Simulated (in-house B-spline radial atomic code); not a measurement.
# Np⁷⁺: binding energies from hole states

Wanted: ΔSCF binding energies of Np⁷⁺.

The numbers are computed with in-house B-spline radial atomic code version 1 (Dirac-Hartree-Fock, average of configuration, Fermi nucleus, basis-set limit), except any that are marked as measured or tabulated.

## 1. Starting point

| Property | Result |
| --- | --- |
| element | neptunium (Z = 93) |
| charge | +7 |
| electrons | 86 |
| configuration | [Xe] 4f14 5d10 5f1 6s2 6p5 |
| Hamiltonian | Dirac-Coulomb |
| nucleus | Fermi, rms radius 5.744 fm |

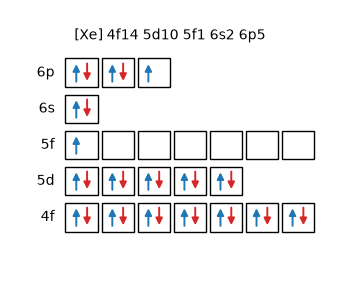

Outer shells as boxes.

The boxes draw the filling by Hund's rule, which heavy ions in jj coupling don't follow; these runs average over all states of the configuration.

Settings of the run:

```ini
Z = 93
electrons = 86.0
configuration = [Xe] 4f14 5d10 5f1 6s2 6p5
hamiltonian = dirac
method = hf
spin_polarised = False
nucleus = fermi
rms_radius = 5.743554869145866
mass_number = 237
atomic_mass = 237.04817164
speed_of_light = 137.035999084
```

The reference is known from an earlier run: -28836.957449 hartree in all. Up to eight levels, counted from the top:

| orbital | occupation | energy (eV) | <r> (bohr) |
| --- | --- | --- | --- |
| 5p3/2 | 4 | -321.78 | 0.7539 |
| 5d3/2 | 4 | -215.12 | 0.8340 |
| 5d5/2 | 6 | -205.76 | 0.8594 |
| 6s1/2 | 2 | -142.13 | 1.367 |
| 6p1/2 | 1.66667 | -117.89 | 1.469 |
| 6p3/2 | 3.33333 | -104.35 | 1.618 |
| 5f5/2 | 0.428571 | -97.610 | 1.131 |
| 5f7/2 | 0.571429 | -96.454 | 1.147 |

## 2. The 5s hole

Settings: those of step 1 with these lines changed.

```diff
@@ -1,4 +1,4 @@
 Z = 93
-electrons = 86.0
-configuration = [Xe] 4f14 5d10 5f1 6s2 6p5
+electrons = 85.0
+configuration = 1s2 2s2 2p6 3s2 3p6 3d10 4s2 4p6 4d10 4f14 5s1 5p6 5d10 5f1 6s2 6p5
 hamiltonian = dirac
```

Results of the run (chosen fields of its result record, rounded):

```text
status: converged
iterations: 10
energy [hartree]: {"total": -28820.4995124, "kinetic": 35427.925635, "nuclear": -74127.2731423, "coulomb": 10347.1250331, "exact_exchange": -468.277038167}
breit [hartree]: {"gaunt": 43.70828, "retardation": -4.603843, "frequency_dependence": -1.060399}
qed [hartree]: {"self_energy": 35.48042, "uehling": -8.997158, "wichmann_kroll": 0.4848924}
total_with_corrections [hartree]: -28755.4495481
orbitals [hartree, bohr; first row names the columns]:
  - ["name", "occ", "eps", "<r>"]
  - ["1s1/2", 2.0, -4397.7929, 0.01344]
  - ["2s1/2", 2.0, -835.59463, 0.055594]
  - ["2p1/2", 2.0, -805.24271, 0.045007]
  - ["2p3/2", 4.0, -656.64474, 0.055334]
  - ["3s1/2", 2.0, -218.35784, 0.14468]
  - ["3p1/2", 2.0, -204.58907, 0.13596]
  - ["3p3/2", 4.0, -169.90247, 0.15444]
  - ["3d3/2", 4.0, -148.23744, 0.1333]
  - ["3d5/2", 6.0, -141.29503, 0.13876]
  - ["4s1/2", 2.0, -61.139792, 0.31444]
  - ["4p1/2", 2.0, -54.892115, 0.31243]
  - ["4p3/2", 4.0, -45.670515, 0.34749]
  - ["4d3/2", 4.0, -35.658393, 0.34402]
  - ["4d5/2", 6.0, -33.954619, 0.35465]
  - ["4f5/2", 6.0, -20.747979, 0.34323]
  - ["4f7/2", 8.0, -20.305267, 0.34843]
  - ["5s1/2", 1.0, -17.677678, 0.65508]
  - ["5p1/2", 2.0, -14.943097, 0.67699]
  - ["5p3/2", 4.0, -12.692975, 0.74914]
  - ["5d3/2", 4.0, -8.80464, 0.82274]
  - ["5d5/2", 6.0, -8.4493824, 0.84707]
  - ["5f5/2", 0.42857, -4.3915241, 1.0763]
  - ["5f7/2", 0.57143, -4.3424272, 1.0904]
  - ["6s1/2", 2.0, -5.9041765, 1.3326]
  - ["6p1/2", 1.6667, -4.988102, 1.425]
  - ["6p3/2", 3.3333, -4.4446209, 1.5645]
sum_r [bohr^k]: {"-1": 797.2248, "1": 38.70712, "2": 34.86982}
energy_minus_base [hartree]: 16.4579366
energy_minus_base_with_corrections [hartree]: 16.4117529
```

Wall time 1.2 s (1 thread, shared host).

energy_minus_base is the energy less that of the reference run.

## 3. The 5p1/2 hole

In configurations, a minus sign after the shell means j = l − 1/2 and a plus sign j = l + 1/2; the count of electrons follows.

Settings: those of step 2 with these lines changed.

```diff
@@ -2,3 +2,3 @@
 electrons = 85.0
-configuration = 1s2 2s2 2p6 3s2 3p6 3d10 4s2 4p6 4d10 4f14 5s1 5p6 5d10 5f1 6s2 6p5
+configuration = 1s2 2s2 2p6 3s2 3p6 3d10 4s2 4p6 4d10 4f14 5s2 5p-1 5p+4 5d10 5f1 6s2 6p5
 hamiltonian = dirac
```

From the record:

```text
status: converged
iterations: 10
energy [hartree]: {"total": -28823.0556414, "kinetic": 35431.6414937, "nuclear": -74135.1912586, "coulomb": 10349.068637, "exact_exchange": -468.57451344}
breit [hartree]: {"gaunt": 43.69127, "retardation": -4.60225, "frequency_dependence": -1.060983}
qed [hartree]: {"self_energy": 35.51172, "uehling": -9.004999, "wichmann_kroll": 0.4852686}
total_with_corrections [hartree]: -28757.9977866
orbitals [hartree, bohr; first row names the columns]:
  - ["name", "occ", "eps", "<r>"]
  - ["1s1/2", 2.0, -4397.7982, 0.01344]
  - ["2s1/2", 2.0, -835.58714, 0.055592]
  - ["2p1/2", 2.0, -805.20604, 0.045008]
  - ["2p3/2", 4.0, -656.62713, 0.055333]
  - ["3s1/2", 2.0, -218.34632, 0.14466]
  - ["3p1/2", 2.0, -204.5413, 0.13597]
  - ["3p3/2", 4.0, -169.87721, 0.15444]
  - ["3d3/2", 4.0, -148.20333, 0.1333]
  - ["3d5/2", 6.0, -141.267, 0.13875]
  - ["4s1/2", 2.0, -61.14113, 0.3141]
  - ["4p1/2", 2.0, -54.829556, 0.31282]
  - ["4p3/2", 4.0, -45.650929, 0.34759]
  - ["4d3/2", 4.0, -35.617992, 0.34396]
  - ["4d5/2", 6.0, -33.930781, 0.35475]
  - ["4f5/2", 6.0, -20.711872, 0.34318]
  - ["4f7/2", 8.0, -20.278255, 0.34857]
  - ["5s1/2", 2.0, -17.506412, 0.65195]
  - ["5p1/2", 1.0, -15.077135, 0.68123]
  - ["5p3/2", 4.0, -12.753559, 0.74811]
  - ["5d3/2", 4.0, -8.725519, 0.82558]
  - ["5d5/2", 6.0, -8.4609781, 0.84661]
  - ["5f5/2", 0.42857, -4.3704572, 1.0806]
  - ["5f7/2", 0.57143, -4.3422104, 1.0905]
  - ["6s1/2", 2.0, -5.9135024, 1.3344]
  - ["6p1/2", 1.6667, -4.9749554, 1.4241]
  - ["6p3/2", 3.3333, -4.4479875, 1.564]
sum_r [bohr^k]: {"-1": 797.3101, "1": 38.69178, "2": 34.84762}
energy_minus_base [hartree]: 13.9018077
energy_minus_base_with_corrections [hartree]: 13.8635144
```

Wall time 1.2 s (1 thread, shared host).

## 4. The 5p3/2 hole

Settings of the run:

```ini
Z = 93
electrons = 85.0
configuration = 1s2 2s2 2p6 3s2 3p6 3d10 4s2 4p6 4d10 4f14 5s2 5p-2 5p+3 5d10 5f1 6s2 6p5
hamiltonian = dirac
method = hf
spin_polarised = False
nucleus = fermi
rms_radius = 5.743554869145866
mass_number = 237
atomic_mass = 237.04817164
speed_of_light = 137.035999084
```

From the record:

```text
status: converged
iterations: 10
energy [hartree]: {"total": -28825.2506179, "kinetic": 35440.1626966, "nuclear": -74151.6519843, "coulomb": 10354.9728998, "exact_exchange": -468.734229937}
breit [hartree]: {"gaunt": 43.7123, "retardation": -4.602365, "frequency_dependence": -1.056792}
qed [hartree]: {"self_energy": 35.51205, "uehling": -9.006503, "wichmann_kroll": 0.4853628}
total_with_corrections [hartree]: -28760.1687644
orbitals [hartree, bohr; first row names the columns]:
  - ["name", "occ", "eps", "<r>"]
  - ["1s1/2", 2.0, -4397.654, 0.01344]
  - ["2s1/2", 2.0, -835.4855, 0.055592]
  - ["2p1/2", 2.0, -805.12316, 0.045007]
  - ["2p3/2", 4.0, -656.51806, 0.055335]
  - ["3s1/2", 2.0, -218.2549, 0.14467]
  - ["3p1/2", 2.0, -204.47381, 0.13596]
  - ["3p3/2", 4.0, -169.77796, 0.15446]
  - ["3d3/2", 4.0, -148.11888, 0.13331]
  - ["3d5/2", 6.0, -141.1738, 0.13876]
  - ["4s1/2", 2.0, -61.054985, 0.31418]
  - ["4p1/2", 2.0, -54.787634, 0.31249]
  - ["4p3/2", 4.0, -45.553158, 0.34809]
  - ["4d3/2", 4.0, -35.552976, 0.3442]
  - ["4d5/2", 6.0, -33.84463, 0.35484]
  - ["4f5/2", 6.0, -20.640873, 0.34351]
  - ["4f7/2", 8.0, -20.195445, 0.34868]
  - ["5s1/2", 2.0, -17.477154, 0.65187]
  - ["5p1/2", 2.0, -14.973406, 0.67715]
  - ["5p3/2", 3.0, -12.728223, 0.76002]
  - ["5d3/2", 4.0, -8.7786282, 0.82405]
  - ["5d5/2", 6.0, -8.3781306, 0.8498]
  - ["5f5/2", 0.42857, -4.3727834, 1.0808]
  - ["5f7/2", 0.57143, -4.3124538, 1.0971]
  - ["6s1/2", 2.0, -5.9048476, 1.3364]
  - ["6p1/2", 1.6667, -4.9845121, 1.4266]
  - ["6p3/2", 3.3333, -4.4447484, 1.5564]
sum_r [bohr^k]: {"-1": 797.4871, "1": 38.65787, "2": 34.82024}
energy_minus_base [hartree]: 11.7068311
energy_minus_base_with_corrections [hartree]: 11.6925366
```

It took 1.2 s on 1 thread, shared host.

## 5. The 5d3/2 hole

Settings of the run:

```ini
Z = 93
electrons = 85.0
configuration = 1s2 2s2 2p6 3s2 3p6 3d10 4s2 4p6 4d10 4f14 5s2 5p6 5d-3 5d+6 5f1 6s2 6p5
hamiltonian = dirac
method = hf
spin_polarised = False
nucleus = fermi
rms_radius = 5.743554869145866
mass_number = 237
atomic_mass = 237.04817164
speed_of_light = 137.035999084
```

From the record:

```text
status: converged
iterations: 10
energy [hartree]: {"total": -28829.154985, "kinetic": 35444.3366433, "nuclear": -74164.5145306, "coulomb": 10360.3873705, "exact_exchange": -469.36446827}
breit [hartree]: {"gaunt": 43.72547, "retardation": -4.605647, "frequency_dependence": -1.059884}
qed [hartree]: {"self_energy": 35.51659, "uehling": -9.006419, "wichmann_kroll": 0.4853621}
total_with_corrections [hartree]: -28764.0617107
orbitals [hartree, bohr; first row names the columns]:
  - ["name", "occ", "eps", "<r>"]
  - ["1s1/2", 2.0, -4397.5297, 0.01344]
  - ["2s1/2", 2.0, -835.40351, 0.055593]
  - ["2p1/2", 2.0, -805.02304, 0.045008]
  - ["2p3/2", 4.0, -656.44411, 0.055335]
  - ["3s1/2", 2.0, -218.18345, 0.14467]
  - ["3p1/2", 2.0, -204.39533, 0.13596]
  - ["3p3/2", 4.0, -169.7124, 0.15445]
  - ["3d3/2", 4.0, -148.0334, 0.13332]
  - ["3d5/2", 6.0, -141.10367, 0.13876]
  - ["4s1/2", 2.0, -60.991524, 0.31415]
  - ["4p1/2", 2.0, -54.704683, 0.31254]
  - ["4p3/2", 4.0, -45.50072, 0.34774]
  - ["4d3/2", 4.0, -35.459584, 0.3447]
  - ["4d5/2", 6.0, -33.780661, 0.35493]
  - ["4f5/2", 6.0, -20.560592, 0.34352]
  - ["4f7/2", 8.0, -20.127494, 0.34887]
  - ["5s1/2", 2.0, -17.504476, 0.65261]
  - ["5p1/2", 2.0, -14.864409, 0.67719]
  - ["5p3/2", 4.0, -12.695661, 0.74948]
  - ["5d3/2", 3.0, -8.7479866, 0.82492]
  - ["5d5/2", 6.0, -8.4070059, 0.84955]
  - ["5f5/2", 0.42857, -4.304845, 1.0917]
  - ["5f7/2", 0.57143, -4.3089226, 1.0984]
  - ["6s1/2", 2.0, -5.8970471, 1.3377]
  - ["6p1/2", 1.6667, -4.9667123, 1.4308]
  - ["6p3/2", 3.3333, -4.4381128, 1.5675]
sum_r [bohr^k]: {"-1": 797.6254, "1": 38.6094, "2": 34.74101}
energy_minus_base [hartree]: 7.80246401
energy_minus_base_with_corrections [hartree]: 7.79959025
```

It took 1.2 s on 1 thread, shared host.

(Part 1 of 2 ends here.)
